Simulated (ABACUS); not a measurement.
Single-point calculation at one volume of an equation of state of Ta (part 1 of 2)

System: Ta (1 atom in the cell).
Method: Kohn-Sham DFT of a periodic cell, PBE, unnamed-code NC PBE, no spin polarisation (ABACUS 3.10.1).

The structure derives from an entry of the Crystallography Open Database. It belongs to a series of runs on one base structure; here: volume scaled by 0.98.

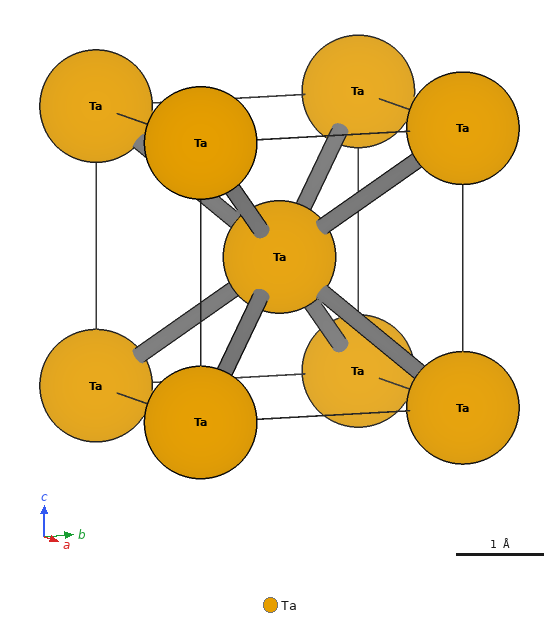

**Figure 1.** The input geometry (ball-and-stick view of the cell 2 times as large as that of the calculation, set on its symmetry axes, seen slightly off an axis). Near neighbours in the crystal (not all of them lie inside the picture): Ta has 8 Ta at 2.84 Å.

## Input file
```
INPUT_PARAMETERS
suffix              Ta
calculation         scf
basis_type          lcao
pseudo_dir          ./
orbital_dir         ./
latname             bcc
symmetry            1
dft_functional      pbe
ecutwfc             100
pseudo_rcut         10
nspin               1
nbands              17
ks_solver           genelpa
smearing_method     fd
smearing_sigma      0.00367493
scf_thr             1e-07
scf_nmax            100
mixing_type         broyden
mixing_beta         0.7
cal_force           1
cal_stress          1
out_mul             1
```

## File STRU
```
ATOMIC_SPECIES
Ta 180.9479 Ta.upf

NUMERICAL_ORBITAL
Ta_confined-atom_7au_2s1p1d1f.orb

LATTICE_CONSTANT
6.1990471857

ATOMIC_POSITIONS
Direct

Ta
0.0
1
0.0000000000 0.0000000000 0.0000000000 1 1 1
```

## File KPT
```
K_POINTS
0
Gamma
10 10 10 0 0 0
```

Launched with:
```bash
OMP_NUM_THREADS=1 mpirun -np 4 abacus > log
```

## Output
```
ABACUS v3.10.1

               Atomic-orbital Based Ab-initio Computation at UStc

 ------------------------------------------------------------------------------------

 READING GENERAL INFORMATION
                           global_out_dir = OUT.Ta/
                           global_in_card = INPUT
                               pseudo_dir = ./
                              orbital_dir = ./
                                    DSIZE = 4
                                    GSIZE = 1

 READING UNITCELL INFORMATION
                                    ntype = 1
                  lattice constant (Bohr) = 6.19905
              lattice constant (Angstrom) = 3.28039

 READING ATOM TYPE 1
                               atom label = Ta
                      L=0, number of zeta = 2
                      L=1, number of zeta = 1
                      L=2, number of zeta = 1
                      L=3, number of zeta = 1
             number of atom for this type = 1

                        TOTAL ATOM NUMBER = 1
DIRECT COORDINATES
    atom                   x                   y                   z     mag                  vx                  vy                  vz
taud_Ta1            0.0000000000        0.0000000000        0.0000000000  0.0000        0.0000000000        0.0000000000        0.0000000000

                          Volume (Bohr^3) = 119.109
                             Volume (A^3) = 17.6501

 Lattice vectors: (Cartesian coordinate: in unit of a_0)
                 +0.5                +0.5                +0.5
                 -0.5                +0.5                +0.5
                 -0.5                -0.5                +0.5
 Reciprocal vectors: (Cartesian coordinate: in unit of 2 pi/a_0)
                   +1                  -0                  +1
                   -1                  +1                  -0
                   +0                  -1                  +1
 The esolver type has been set to : ksdft_lcao

                PAO radial cut off (Bohr) = 10

 Read in pseudopotential file is Ta.upf
                     pseudopotential type = NC
          exchange-correlation functional = PBE
                 nonlocal core correction = 1
                        valence electrons = 27
                                     lmax = 3
                           number of zeta = 5
                     number of projectors = 8
                           L of projector = 0
                           L of projector = 0
                           L of projector = 1
                           L of projector = 1
                           L of projector = 2
                           L of projector = 2
                           L of projector = 3
                           L of projector = 3
     initial pseudo atomic orbital number = 17

 SETUP THE ELECTRONS NUMBER
            electron number of element Ta = 27
      total electron number of element Ta = 27
            AUTOSET number of electrons:  = 27
                           occupied bands = 14
                                   NLOCAL = 17
                                   NBANDS = 17
                                   NBANDS = 17
                                   NLOCAL = 17

%%%%%%%%%%%%%%%%%%%%%%%%%%%%%%%%%%%%%%%%%%%%%%%%%%%%%%%%%%%%%%%%%%%%%%%%%%%%%%%%%%%%%%%%%%%%%%%%%%%%%%%%%%
 Warning: the number of valence electrons in pseudopotential > 5 for Ta: [Xe] 4f14 5d3 6s2
 Pseudopotentials with additional electrons can yield (more) accurate outcomes, but may be less efficient.
 If you're confident that your chosen pseudopotential is appropriate, you can safely ignore this warning.
%%%%%%%%%%%%%%%%%%%%%%%%%%%%%%%%%%%%%%%%%%%%%%%%%%%%%%%%%%%%%%%%%%%%%%%%%%%%%%%%%%%%%%%%%%%%%%%%%%%%%%%%%%

 SETUP THE PLANE WAVE BASIS
 energy cutoff for charge/potential (unit:Ry) = 400
            fft grid for charge/potential = [ 36, 36, 36 ]
                        fft grid division = [ 3, 3, 3 ]
        big fft grid for charge/potential = [ 12, 12, 12 ]
                                     nbxx = 432
                                     nrxx = 11664

 SETUP PLANE WAVES FOR CHARGE/POTENTIAL
                    number of plane waves = 15995
                         number of sticks = 861

 PARALLEL PW FOR CHARGE/POTENTIAL
     PROC   COLUMNS(POT)             PW
        1            215           3999
        2            215           3999
        3            216           3999
        4            215           3998
 --------------- sum -------------------
        4            861          15995
                            number of |g| = 176
                                  max |g| = 388
                                  min |g| = 0

----------- Double Check Mixing Parameters Begin ------------
mixing_type: broyden
mixing_beta: 0.7
mixing_gg0: 1
mixing_gg0_min: 0.1
mixing_ndim: 8
----------- Double Check Mixing Parameters End ------------

 LATTICE VECTORS: (CARTESIAN COORDINATE: IN UNIT OF A0)
                 +0.5                +0.5                +0.5
                 -0.5                +0.5                +0.5
                 -0.5                -0.5                +0.5
                       right hand lattice = 1
                                   NORM_A = 0.866025
                                   NORM_B = 0.866025
                                   NORM_C = 0.866025
                           ALPHA (DEGREE) = 70.5288
                           BETA  (DEGREE) = 109.471
                           GAMMA (DEGREE) = 70.5288

 The lattice vectors have been changed (STRU_SIMPLE.cif)

(for optimal symmetric configuration:)
                             BRAVAIS TYPE = 2
                     BRAVAIS LATTICE NAME = 02. Cubic I (body-centered)
                                    ibrav = 2
                                    IBRAV = 2
                                  BRAVAIS = BODY CENTERED CUBIC
                       LATTICE CONSTANT A = 1
Original cell was already a primitive cell.
                        ROTATION MATRICES = 48
              PURE POINT GROUP OPERATIONS = 48
                   SPACE GROUP OPERATIONS = 48
                              POINT GROUP = O_h
               POINT GROUP IN SPACE GROUP = O_h

 SETUP K-POINTS
                                    nspin = 1
                   Input type of k points = Monkhorst-Pack(Gamma)
                                   nkstot = 1000
                       right hand lattice = 1
(for reciprocal lattice: )
                             BRAVAIS TYPE = 3
                     BRAVAIS LATTICE NAME = 03. Cubic F (face-centered)
                                    ibrav = 3
                       right hand lattice = 1
(for k-lattice: )
                             BRAVAIS TYPE = 3
                     BRAVAIS LATTICE NAME = 03. Cubic F (face-centered)
                                    ibrav = 3
                       right hand lattice = 1
                        ROTATION MATRICES = 48
                               nkstot_ibz = 47
K-POINTS REDUCTION ACCORDING TO SYMMETRY
     IBZ    DIRECT_X    DIRECT_Y    DIRECT_Z  WEIGHT  ibz2bz
       1  0.00000000  0.00000000  0.00000000  0.0010       0
       2  0.10000000  0.10000000  0.00000000  0.0120       1
       3  0.20000000  0.20000000  0.00000000  0.0120       2
       4  0.30000000  0.30000000  0.00000000  0.0120       3
       5  0.40000000  0.40000000  0.00000000  0.0120       4
       6  0.50000000  0.50000000  0.00000000  0.0060       5
       7  0.10000000  0.20000000  0.10000000  0.0240      12
       8  0.20000000  0.30000000  0.10000000  0.0480      13
       9  0.30000000  0.40000000  0.10000000  0.0480      14
      10  0.40000000  0.50000000  0.10000000  0.0480      15
      11  0.20000000  0.40000000  0.20000000  0.0240      24
      12  0.30000000  0.50000000  0.20000000  0.0480      25
      13  0.40000000 -0.20000000  0.40000000  0.0240      26
      14  0.40000000 -0.30000000  0.30000000  0.0240      36
      15  0.10000000  0.10000000  0.10000000  0.0060     111
      16  0.20000000  0.20000000  0.10000000  0.0240     112
      17  0.30000000  0.30000000  0.10000000  0.0240     113
      18  0.40000000  0.40000000  0.10000000  0.0240     114
      19  0.50000000  0.50000000  0.10000000  0.0120     115
      20  0.20000000  0.30000000  0.20000000  0.0240     123
      21  0.30000000  0.40000000  0.20000000  0.0480     124
      22  0.40000000  0.50000000  0.20000000  0.0480     125
      23  0.10000000  0.30000000  0.10000000  0.0080     131
      24  0.30000000  0.50000000  0.30000000  0.0240     135
      25  0.40000000 -0.30000000  0.40000000  0.0240     136
      26  0.20000000  0.40000000  0.10000000  0.0240     141
      27  0.30000000  0.50000000  0.10000000  0.0240     151
      28  0.20000000  0.50000000  0.20000000  0.0240     152
      29  0.40000000 -0.10000000  0.40000000  0.0120     161
      30  0.40000000 -0.20000000  0.30000000  0.0480     162
[... 17 further k points ...]

                               nkstot now = 47
[... K-POINTS DIRECT COORDINATES: 47 rows ...]

           k-point number in this process = 47
       minimum distributed K point number = 47
[... stars of the k points ...]

[... K-POINTS CARTESIAN COORDINATES: 47 rows ...]

[... K-POINTS DIRECT COORDINATES: 47 rows ...]

 SETUP PLANE WAVES FOR WAVE FUNCTIONS
     energy cutoff for wavefunc (unit:Ry) = 100
              fft grid for wave functions = [ 36, 36, 36 ]
                    number of plane waves = 3043
                         number of sticks = 281

 PARALLEL PW FOR WAVE FUNCTIONS
     PROC   COLUMNS(POT)             PW
        1             70            760
        2             70            760
        3             71            762
        4             70            761
 --------------- sum -------------------
        4            281           3043

 SET NONLOCAL PSEUDOPOTENTIAL PROJECTORS
 max number of nonlocal projetors among all species is 8

 -------------------------------------------
 SELF-CONSISTENT
 -------------------------------------------

 SETUP SEARCHING RADIUS FOR PROGRAM TO SEARCH ADJACENT ATOMS
                  longest orb rcut (Bohr) = 7
   longest nonlocal projector rcut (Bohr) = 2.34
                     search radius (Bohr) = 18.7
              searching radius is (Bohr)) = 18.7
         searching radius unit is (Bohr)) = 6.2
                         PeriodicBoundary = 1
                        Radius(unit:lat0) = 3.01
                                   glayer = [ 6, 6, 6 ]
                             glayer_minus = [ 5, 5, 5 ]

Find the coordinate range of the input atom(unit:lat0).
                                  min_tau = [ -7.5, -7.5, -7.5 ]
                                  max_tau = [ 7.5, 7.5, 7.5 ]
                                BoxNumber = [ 11, 11, 11 ]
```
